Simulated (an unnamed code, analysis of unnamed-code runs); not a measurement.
# Migration in Li9S3N (Pm-3m): H transfer from N to S, charge +1, part 3 of 4

Wanted: path and barrier of a jump of H in Li9S3N (Pm-3m) at charge +1. The case: H transfer from N to S, in a cell of 104 host atoms with 1 H put in.

unnamed code; plane-wave PAW DFT, PBEsol; nudged elastic band between two relaxed defect structures at fixed charge in a uniform background.

So far: The structure; Relaxation of the start point, charge +1; Relaxation of the end point, charge +1.

### 4. Nudged elastic band, charge +1

5 movable images are laid between the ends on a pair-potential path, which keeps atoms from colliding in the first guess. Each image feels the true force across the path and a spring force along it. The highest image is set to climb to the top of the path.

This step: plane-wave PAW DFT, PBEsol; nudged elastic band between two relaxed defect structures at fixed charge in a uniform background.

qp1.neb/input.yaml

```yaml
crystal:
  lattice:
    - [10.90945599, 0.0, 0.0]
    - [0.0, 10.90945599, 0.0]
    - [0.0, 0.0, 10.90945599]
  atoms:
    - { symbol: Li, position: [0.39091464, 0.10821419, 0.39108142] }
    - { symbol: Li, position: [0.10746006, 0.10829729, 0.10882848] }
    - { symbol: Li, position: [0.38599794, 0.38692097, 0.38961241] }
    - { symbol: Li, position: [0.10762107, 0.39150359, 0.10844214] }
    - { symbol: Li, position: [0.39061483, 0.10848008, 0.10841415] }
    - { symbol: Li, position: [0.39092225, 0.39171223, 0.10806568] }
    - { symbol: Li, position: [0.24685088, 0.24770909, 0.24754766] }
    - { symbol: Li, position: [0.10735378, 0.39172879, 0.39111425] }
    - { symbol: Li, position: [0.10714786, 0.10804537, 0.39046747] }
    - { symbol: S, position: [0.24928932, 0.25014705, -0.00044406] }
    - { symbol: S, position: [-0.00069687, 0.25037583, 0.24959547] }
    - { symbol: S, position: [0.24951302, 0.00017313, 0.24959326] }
    - { symbol: "N", position: [-0.00066833, 0.00019989, 0.00087292] }
    - { symbol: Li, position: [0.39102293, 0.10848611, 0.89206775] }
    - { symbol: Li, position: [0.10723078, 0.10805691, 0.6078307] }
    - { symbol: Li, position: [0.39067763, 0.3916101, 0.8913399] }
    - { symbol: Li, position: [0.10694744, 0.39118536, 0.6083042] }
    - { symbol: Li, position: [0.3902826, 0.10779499, 0.60827238] }
    - { symbol: Li, position: [0.37741352, 0.37820621, 0.61256017] }
    - { symbol: Li, position: [0.24296694, 0.24382121, 0.75644413] }
    - { symbol: Li, position: [0.10763539, 0.39184345, 0.8920955] }
    - { symbol: Li, position: [0.10680956, 0.10771657, 0.89310675] }
    - { symbol: S, position: [0.24791257, 0.24877015, 0.49858348] }
    - { symbol: S, position: [-0.00066354, 0.24969228, 0.75050959] }
    - { symbol: S, position: [0.24883121, 0.00018889, 0.75051241] }
    - { symbol: "N", position: [-0.00067891, 0.00018528, 0.49944735] }
    - { symbol: Li, position: [0.38617078, 0.61357887, 0.38972017] }
    - { symbol: Li, position: [0.10773186, 0.60872181, 0.10849163] }
    - { symbol: Li, position: [0.39080472, 0.89228817, 0.39100819] }
    - { symbol: Li, position: [0.10736013, 0.8919174, 0.10877026] }
    - { symbol: Li, position: [0.390678, 0.60863872, 0.10783871] }
    - { symbol: Li, position: [0.39088993, 0.89186305, 0.10866698] }
    - { symbol: Li, position: [0.24688328, 0.75259335, 0.24757206] }
    - { symbol: Li, position: [0.10740223, 0.8923409, 0.39069147] }
    - { symbol: Li, position: [0.10712635, 0.60864267, 0.39088545] }
    - { symbol: S, position: [0.24931414, 0.750205, -0.00048186] }
    - { symbol: S, position: [-0.00068098, 0.74999836, 0.24960319] }
    - { symbol: S, position: [0.25085701, 0.5002068, 0.25141236] }
    - { symbol: "N", position: [-0.00066553, 0.50018997, 4.397e-05] }
    - { symbol: Li, position: [0.39081191, 0.60888928, 0.89140488] }
    - { symbol: Li, position: [0.10706868, 0.60901704, 0.60841778] }
    - { symbol: Li, position: [0.39093091, 0.89207381, 0.89200797] }
[... 6 lines left out ...]
    - { symbol: S, position: [0.24795184, 0.75157523, 0.49864873] }
    - { symbol: S, position: [-0.00065234, 0.75070552, 0.75053114] }
    - { symbol: S, position: [0.25024612, 0.500123, 0.74815664] }
    - { symbol: "N", position: [-0.00067314, 0.50019459, 0.49993396] }
[... 9 lines left out ...]
    - { symbol: S, position: [0.74934036, 0.2501822, -0.00048641] }
    - { symbol: S, position: [0.49935257, 0.2517166, 0.25141463] }
    - { symbol: S, position: [0.74913569, 0.00018778, 0.24960703] }
    - { symbol: "N", position: [0.49933049, 0.00019743, 4.465e-05] }
[... 9 lines left out ...]
    - { symbol: S, position: [0.75071047, 0.24881439, 0.49867156] }
    - { symbol: S, position: [0.49925273, 0.25110374, 0.74815247] }
    - { symbol: S, position: [0.74984372, 0.00020674, 0.75052831] }
    - { symbol: "N", position: [0.49933377, 0.00018326, 0.49993406] }
[... 9 lines left out ...]
    - { symbol: S, position: [0.74936755, 0.75022493, -0.00051791] }
    - { symbol: S, position: [0.49937776, 0.74865075, 0.2514074] }
    - { symbol: S, position: [0.74779093, 0.50023528, 0.25140706] }
    - { symbol: "N", position: [0.49932151, 0.50018678, -0.00056344] }
[... 9 lines left out ...]
    - { symbol: S, position: [0.75071465, 0.75157648, 0.49870559] }
    - { symbol: S, position: [0.49929137, 0.74924229, 0.74817007] }
    - { symbol: S, position: [0.74838182, 0.50016037, 0.74816438] }
    - { symbol: "N", position: [0.49928939, 0.50014714, 0.49957439] }
    - { symbol: H, position: [0.49951549, 0.50043605, 0.5952027] }
total_charge: 1
basis:
  ecutwfc: 420
  xc_grid: 2
hamiltonian:
  xc: pbesol
kpoints:
  mp_grid: { grid: [1, 1, 1], shift: [0.25, 0.25, 0.25] }
scf:
  occupations: { method: fixed }
  max_iter: 120
output:
  forces: true
neb:
  images: 5
  f_tol: 0.04
  climbing: true
  initial_path: idpp
  max_iterations: 45
  order_check: false
  final_atoms:
[... 9 lines left out ...]
    - { symbol: S, position: [0.249592, 0.24971634, 0.0016152] }
    - { symbol: S, position: [-0.00112771, 0.24986943, 0.24947481] }
    - { symbol: S, position: [0.24954809, 0.00015291, 0.24951397] }
    - { symbol: "N", position: [-0.00068622, 0.00021947, -0.00077604] }
[... 9 lines left out ...]
    - { symbol: S, position: [0.24952325, 0.24963481, 0.49738673] }
    - { symbol: S, position: [0.00326018, 0.25252201, 0.74951239] }
    - { symbol: S, position: [0.24959478, 0.00017013, 0.74952456] }
    - { symbol: "N", position: [-0.00071454, 0.00020832, 0.49979344] }
[... 12 lines left out ...]
    - { symbol: "N", position: [0.00064728, 0.50017882, 0.00015327] }
[... 12 lines left out ...]
    - { symbol: "N", position: [0.00064521, 0.50012992, 0.49886055] }
[... 12 lines left out ...]
    - { symbol: "N", position: [0.49979279, 0.00015402, -0.000943] }
[... 10 lines left out ...]
    - { symbol: S, position: [0.49581411, 0.25318983, 0.74951403] }
    - { symbol: S, position: [0.74950712, 0.00020516, 0.74951423] }
    - { symbol: "N", position: [0.49979354, 0.00012067, 0.49996815] }
[... 9 lines left out ...]
    - { symbol: S, position: [0.74962437, 0.74979141, -0.00207284] }
    - { symbol: S, position: [0.50032331, 0.75048339, 0.2495301] }
    - { symbol: S, position: [0.74959618, 0.50025234, 0.24950896] }
    - { symbol: "N", position: [0.49889804, 0.50031045, 0.00045302] }
[... 1 line left out ...]
    - { symbol: Li, position: [0.61025599, 0.60776328, 0.60855969] }
    - { symbol: Li, position: [0.89112151, 0.89178137, 0.89096953] }
    - { symbol: Li, position: [0.60805497, 0.89146439, 0.607979] }
    - { symbol: Li, position: [0.89037491, 0.60809651, 0.60824199] }
    - { symbol: Li, position: [0.89119709, 0.8918742, 0.60819089] }
    - { symbol: Li, position: [0.75072768, 0.75080553, 0.74948155] }
    - { symbol: Li, position: [0.60830133, 0.89176351, 0.89102141] }
    - { symbol: Li, position: [0.61034792, 0.6076681, 0.8901423] }
    - { symbol: S, position: [0.74963641, 0.7497812, 0.50106669] }
    - { symbol: S, position: [0.49586391, 0.74691109, 0.74953115] }
    - { symbol: S, position: [0.74994616, 0.50010434, 0.74947686] }
    - { symbol: "N", position: [0.49881946, 0.50021694, 0.49845152] }
    - { symbol: H, position: [0.37420065, 0.50330288, 0.75189338] }
```

On the command line:

```sh
> dft run input.yaml --threads 32 --pin off --max-ram 84787MiB --backend cuda --events-out ev --progress --plain --runs-dir out --max-vram 78GiB
```

Numbers of over 12 decimals in the logs are rounded to 6 here.

The program printed:

```text
Warning: neb: disabling space-group detection — the band's intermediate images generally break the endpoint symmetry, so the full k-mesh is solved, and no spatial operation symmetrises the density, ex [...]
[...]
Crystal: 105 atoms, lattice volume = 1298.402 Å³
Basis set: ecut = 420 eV, 25413 PW (Γ), exchange–correlation on 150×150×150 points (8 copies of the dense FFT grid, shifted against one another)
[...]
k-points: 1
[...]
SCF iter   1: F=—  HF=-39013.175040 eV  |F-HF|=—  |Δ(HF+E_count)|=         —  Δρ=4.17e-3  dr2=3.92e-1  ethr=1.77e-3  ⟨swp⟩=4.0  Hψ=963  notcnv=0  defer=102
[...]
SCF iter   2: F=—  HF=-39013.044114 eV  |F-HF|=—  |Δ(HF+E_count)|=   1.31e-1  Δρ=1.82e-3  dr2=6.40e-2  ethr=9.79e-5  ⟨swp⟩=2.0  Hψ=443  notcnv=0  defer=103
[...]
SCF iter   9: F=-39013.021384 eV  HF=-39013.021384 eV  |F-HF|=3.23e-9  |Δ(HF+E_count)|=   2.34e-7  Δρ=1.54e-6  dr2=3.47e-8  ethr=2.50e-11  ⟨swp⟩=3.0  Hψ=861  notcnv=0
SCF 1 converged in 9 iterations: F = -39013.021384 eV  dr2 = 3.47e-8
[...]
SCF 2 converged in 10 iterations: F = -39010.942518 eV  dr2 = 1.25e-8
[...]
SCF 9 converged in 8 iterations: F = -39011.237822 eV  dr2 = 3.14e-8
[...]
SCF 72 converged in 5 iterations: F = -39010.868620 eV  dr2 = 2.19e-8
[...]
```

Run time: 24 s. Hardware: 1 × NVIDIA GB200 with 32 threads of Arm Neoverse V2, shared host; peak memory 2.1 GiB.

The column dr2 measures how far the density is from self-consistency, as an energy; F and HF (Harris–Foulkes) agree once it is small.

Images along the path:

| image | path (Å) | energy (eV) | H105: x, y, z (Å) |
| --- | --- | --- | --- |
| 0 | 0.000 | 0.0000 | 5.449, 5.459, 6.493 |
| 1 | 0.580 | 0.1300 | 5.002, 5.458, 6.380 |
| 2 | 1.160 | 0.4150 | 4.569, 5.457, 6.317 |
| 3 | 1.740 | 1.6490 | 4.232, 5.456, 6.667 |
| 4 | 2.320 | 2.1980 | 3.879, 5.456, 7.019 |
| 5 | 3.009 | 2.1520 | 4.027, 5.464, 7.600 |
| 6 | 3.698 | 2.0780 | 4.082, 5.491, 8.203 |

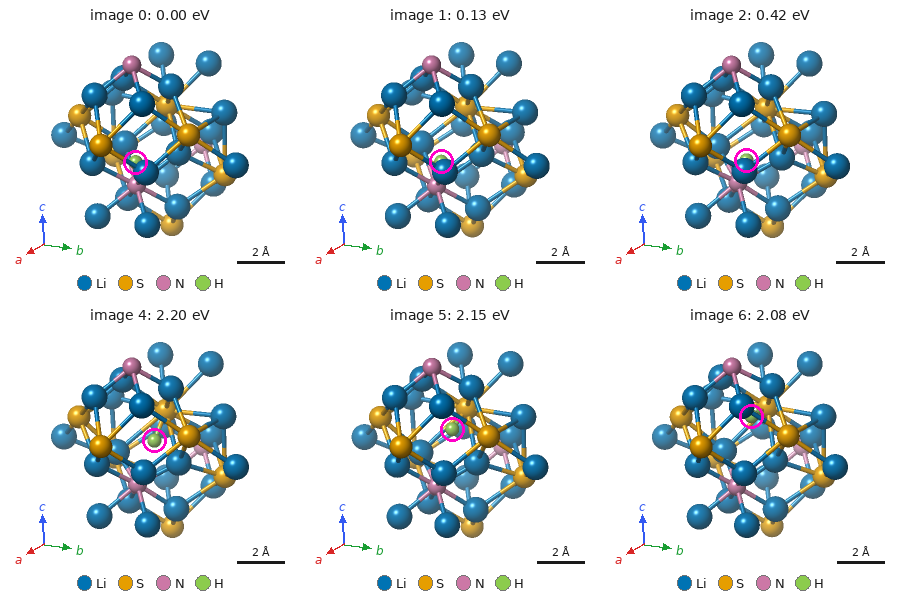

Images along the path; H105 is ringed.

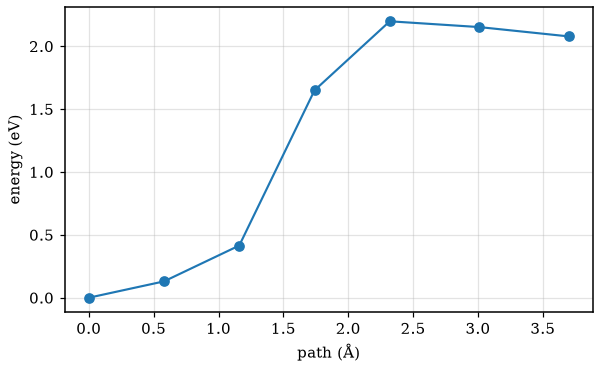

Energy along the path.

Numbers from this step:

| Item | Value |
| --- | --- |
| free energy | -39010.8225 eV |
| barrier forward | 2.199 eV |
| barrier backward | 0.1200 eV |
| end less start | 2.079 eV |
| hop length | 2.189 Å |

Track of the atom that was set to move:

| image | x (Å) | y (Å) | z (Å) | nearest neighbour | distance (Å) |
| --- | --- | --- | --- | --- | --- |
| 0 | 5.449 | 5.459 | 6.493 | N | 1.043 |
| 1 | 5.002 | 5.458 | 6.38 | N | 1.038 |
| 2 | 4.569 | 5.457 | 6.317 | N | 1.057 |
| 3 | 4.232 | 5.456 | 6.667 | N | 1.383 |
| 4 | 3.879 | 5.456 | 7.019 | S | 1.45 |
| 5 | 4.027 | 5.464 | 7.6 | S | 1.394 |
| 6 | 4.082 | 5.491 | 8.203 | S | 1.389 |

The band met its tolerance of 0.04 eV/Å after 14 iterations, with image 4 on top (the start counts as 0). H105, which moves farthest between the ends, has 1 N at 1.04 Å nearest at the start and 1 S at 1.45 Å at the top.

### 5. Single point at the start point, PBEsol, denser k-mesh

Three single points on a mesh of more k-points (start, top, end) test the sampling. The start is shown; top and end are run alike.

This step: plane-wave PAW DFT, PBEsol; single point of a defect supercell on a structure of the PBEsol path.

qp1.start.mesh/input.yaml

```yaml
crystal:
  lattice:
    - [10.90945599, 0.0, 0.0]
    - [0.0, 10.90945599, 0.0]
    - [0.0, 0.0, 10.90945599]
  atoms:
    - { symbol: Li, position: [0.39091464, 0.10821419, 0.39108142] }
    - { symbol: Li, position: [0.10746006, 0.10829729, 0.10882848] }
    - { symbol: Li, position: [0.38599794, 0.38692097, 0.38961241] }
    - { symbol: Li, position: [0.10762107, 0.39150359, 0.10844214] }
    - { symbol: Li, position: [0.39061483, 0.10848008, 0.10841415] }
    - { symbol: Li, position: [0.39092225, 0.39171223, 0.10806568] }
    - { symbol: Li, position: [0.24685088, 0.24770909, 0.24754766] }
    - { symbol: Li, position: [0.10735378, 0.39172879, 0.39111425] }
    - { symbol: Li, position: [0.10714786, 0.10804537, 0.39046747] }
    - { symbol: S, position: [0.24928932, 0.25014705, -0.00044406] }
    - { symbol: S, position: [-0.00069687, 0.25037583, 0.24959547] }
    - { symbol: S, position: [0.24951302, 0.00017313, 0.24959326] }
    - { symbol: "N", position: [-0.00066833, 0.00019989, 0.00087292] }
    - { symbol: Li, position: [0.39102293, 0.10848611, 0.89206775] }
    - { symbol: Li, position: [0.10723078, 0.10805691, 0.6078307] }
    - { symbol: Li, position: [0.39067763, 0.3916101, 0.8913399] }
    - { symbol: Li, position: [0.10694744, 0.39118536, 0.6083042] }
    - { symbol: Li, position: [0.3902826, 0.10779499, 0.60827238] }
    - { symbol: Li, position: [0.37741352, 0.37820621, 0.61256017] }
    - { symbol: Li, position: [0.24296694, 0.24382121, 0.75644413] }
    - { symbol: Li, position: [0.10763539, 0.39184345, 0.8920955] }
    - { symbol: Li, position: [0.10680956, 0.10771657, 0.89310675] }
    - { symbol: S, position: [0.24791257, 0.24877015, 0.49858348] }
    - { symbol: S, position: [-0.00066354, 0.24969228, 0.75050959] }
    - { symbol: S, position: [0.24883121, 0.00018889, 0.75051241] }
    - { symbol: "N", position: [-0.00067891, 0.00018528, 0.49944735] }
    - { symbol: Li, position: [0.38617078, 0.61357887, 0.38972017] }
    - { symbol: Li, position: [0.10773186, 0.60872181, 0.10849163] }
    - { symbol: Li, position: [0.39080472, 0.89228817, 0.39100819] }
    - { symbol: Li, position: [0.10736013, 0.8919174, 0.10877026] }
    - { symbol: Li, position: [0.390678, 0.60863872, 0.10783871] }
    - { symbol: Li, position: [0.39088993, 0.89186305, 0.10866698] }
    - { symbol: Li, position: [0.24688328, 0.75259335, 0.24757206] }
    - { symbol: Li, position: [0.10740223, 0.8923409, 0.39069147] }
    - { symbol: Li, position: [0.10712635, 0.60864267, 0.39088545] }
    - { symbol: S, position: [0.24931414, 0.750205, -0.00048186] }
    - { symbol: S, position: [-0.00068098, 0.74999836, 0.24960319] }
    - { symbol: S, position: [0.25085701, 0.5002068, 0.25141236] }
    - { symbol: "N", position: [-0.00066553, 0.50018997, 4.397e-05] }
    - { symbol: Li, position: [0.39081191, 0.60888928, 0.89140488] }
    - { symbol: Li, position: [0.10706868, 0.60901704, 0.60841778] }
    - { symbol: Li, position: [0.39093091, 0.89207381, 0.89200797] }
    - { symbol: Li, position: [0.10713254, 0.89214866, 0.6077614] }
    - { symbol: Li, position: [0.37709774, 0.62204017, 0.61240428] }
    - { symbol: Li, position: [0.39058118, 0.89253291, 0.60852645] }
    - { symbol: Li, position: [0.24302311, 0.75662762, 0.75649012] }
    - { symbol: Li, position: [0.10709431, 0.89268378, 0.89338361] }
    - { symbol: Li, position: [0.10740542, 0.60850993, 0.89181752] }
    - { symbol: S, position: [0.24795184, 0.75157523, 0.49864873] }
    - { symbol: S, position: [-0.00065234, 0.75070552, 0.75053114] }
    - { symbol: S, position: [0.25024612, 0.500123, 0.74815664] }
    - { symbol: "N", position: [-0.00067314, 0.50019459, 0.49993396] }
    - { symbol: Li, position: [0.89147739, 0.10826515, 0.39068554] }
    - { symbol: Li, position: [0.60791984, 0.10854323, 0.10847278] }
    - { symbol: Li, position: [0.89139327, 0.3917204, 0.39099765] }
    - { symbol: Li, position: [0.60774864, 0.39156694, 0.10787641] }
    - { symbol: Li, position: [0.89103851, 0.10824144, 0.10873743] }
    - { symbol: Li, position: [0.89104719, 0.39169006, 0.10865033] }
    - { symbol: Li, position: [0.75172988, 0.24774284, 0.24755116] }
    - { symbol: Li, position: [0.61275258, 0.38700334, 0.38973287] }
    - { symbol: Li, position: [0.60772366, 0.10802223, 0.39088036] }
    - { symbol: S, position: [0.74934036, 0.2501822, -0.00048641] }
    - { symbol: S, position: [0.49935257, 0.2517166, 0.25141463] }
    - { symbol: S, position: [0.74913569, 0.00018778, 0.24960703] }
    - { symbol: "N", position: [0.49933049, 0.00019743, 4.465e-05] }
    - { symbol: Li, position: [0.89182236, 0.1079571, 0.89335628] }
    - { symbol: Li, position: [0.60820681, 0.1078904, 0.60841205] }
    - { symbol: Li, position: [0.89117678, 0.39183514, 0.89198747] }
    - { symbol: Li, position: [0.62113516, 0.37800898, 0.61239885] }
    - { symbol: Li, position: [0.89128449, 0.10800635, 0.60774788] }
    - { symbol: Li, position: [0.89171077, 0.39139354, 0.60852719] }
    - { symbol: Li, position: [0.75574114, 0.24390821, 0.75644855] }
    - { symbol: Li, position: [0.60805063, 0.39165395, 0.89143689] }
    - { symbol: Li, position: [0.60760226, 0.10830554, 0.89180464] }
    - { symbol: S, position: [0.75071047, 0.24881439, 0.49867156] }
    - { symbol: S, position: [0.49925273, 0.25110374, 0.74815247] }
    - { symbol: S, position: [0.74984372, 0.00020674, 0.75052831] }
    - { symbol: "N", position: [0.49933377, 0.00018326, 0.49993406] }
    - { symbol: Li, position: [0.89151139, 0.6088245, 0.39111004] }
    - { symbol: Li, position: [0.60788537, 0.60867395, 0.10794342] }
    - { symbol: Li, position: [0.89137873, 0.89227254, 0.39063176] }
    - { symbol: Li, position: [0.60781438, 0.89167108, 0.1084338] }
    - { symbol: Li, position: [0.89081343, 0.6087124, 0.10840225] }
    - { symbol: Li, position: [0.89129111, 0.89213284, 0.10899092] }
    - { symbol: Li, position: [0.75173885, 0.75259115, 0.24760933] }
    - { symbol: Li, position: [0.60800974, 0.89237731, 0.39113884] }
    - { symbol: Li, position: [0.61247412, 0.61340255, 0.38961408] }
    - { symbol: S, position: [0.74936755, 0.75022493, -0.00051791] }
    - { symbol: S, position: [0.49937776, 0.74865075, 0.2514074] }
    - { symbol: S, position: [0.74779093, 0.50023528, 0.25140706] }
    - { symbol: "N", position: [0.49932151, 0.50018678, -0.00056344] }
    - { symbol: Li, position: [0.89128259, 0.60870031, 0.89205745] }
    - { symbol: Li, position: [0.62153753, 0.62233106, 0.61270388] }
    - { symbol: Li, position: [0.89176231, 0.89266801, 0.89329082] }
    - { symbol: Li, position: [0.6081072, 0.89235699, 0.60834542] }
    - { symbol: Li, position: [0.89150507, 0.60901446, 0.60831292] }
    - { symbol: Li, position: [0.89155321, 0.89239108, 0.60799524] }
    - { symbol: Li, position: [0.7558486, 0.75670804, 0.75660514] }
    - { symbol: Li, position: [0.60787718, 0.89214129, 0.89208932] }
    - { symbol: Li, position: [0.60781473, 0.6087521, 0.89121941] }
    - { symbol: S, position: [0.75071465, 0.75157648, 0.49870559] }
    - { symbol: S, position: [0.49929137, 0.74924229, 0.74817007] }
    - { symbol: S, position: [0.74838182, 0.50016037, 0.74816438] }
    - { symbol: "N", position: [0.49928939, 0.50014714, 0.49957439] }
    - { symbol: H, position: [0.49951549, 0.50043605, 0.5952027] }
total_charge: 1
basis:
  ecutwfc: 420
  xc_grid: 2
hamiltonian:
  xc: pbesol
kpoints:
  mp_grid: { grid: [2, 2, 2], shift: [0.5, 0.5, 0.5] }
scf:
  occupations: { method: fixed }
  max_iter: 120
output:
  forces: true
  eigenvalues: true
checkpoint:
  write: "../qp1.start.mesh.run"
  compress: false
  write_wavefunctions: false
  write_every: 100000
```

The program printed:

```text
[...]
Crystal: 105 atoms, lattice volume = 1298.402 Å³
Basis set: ecut = 420 eV, 25413 PW (Γ), exchange–correlation on 150×150×150 points (8 copies of the dense FFT grid, shifted against one another)
Bands: 305, of which v1, the nominal top of the filled ones, is band 200 counted from 1 (199 counted from 0)
[...]
SCF iter   1: F=—  HF=-39013.173070 eV  |F-HF|=—  |Δ(HF+E_count)|=         —  Δρ=4.16e-3  dr2=3.92e-1  ethr=1.77e-3  ⟨swp⟩=4.2  Hψ=4192  notcnv=0  defer=406
[...]
SCF iter   2: F=—  HF=-39013.043459 eV  |F-HF|=—  |Δ(HF+E_count)|=   1.30e-1  Δρ=1.80e-3  dr2=6.38e-2  ethr=9.80e-5  ⟨swp⟩=2.0  Hψ=1924  notcnv=0  defer=412
[...]
SCF iter   7: F=—  HF=-39013.020552 eV  |F-HF|=—  |Δ(HF+E_count)|=   6.96e-4  Δρ=1.29e-5  dr2=2.32e-6  ethr=5.24e-9  ⟨swp⟩=2.0  Hψ=1728  notcnv=0  defer=104
SCF iter   8: F=—  HF=-39013.020553 eV  |F-HF|=—  |Δ(HF+E_count)|=   5.63e-7  Δρ=1.08e-5  dr2=1.84e-6  ethr=5.80e-10  ⟨swp⟩=3.0  Hψ=1340  notcnv=0  defer=104
[...]
SCF 1 converged in 9 iterations: F = -39013.020552 eV  dr2 = 2.98e-8
[...]
SCF converged after 9 iterations
[...]
```

The job ended after 1.8 s (1 × NVIDIA GB200 with 32 threads; peak memory 1.2 GiB).

Read from the output:

```
free energy : -39013.0206 eV
```

### 6. Barrier from single points, PBEsol, denser k-mesh

Analysis of the runs above: barrier from PBEsol single points on the PBEsol path.

It gives:

* barrier forward: 2.188 eV
* barrier backward: 0.1085 eV
* end less start: 2.080 eV

This gives 2.188 eV against the band's 2.199 eV (backward 0.109 against 0.120 eV). This mesh holds only the band's own point and its sign variants, so it tests the average over those and no finer sampling.

[end of part 3 of 4]

[Logs are printed without paths, hosts, clocks, repeated set-up lines and the standing remarks that a program may print on its own settings, such as how far it seeks lower states.]

[Hosts, paths, dates, database ids (printed as entryN), source tags and the programs' standing remarks are cut or masked in the printed files.]
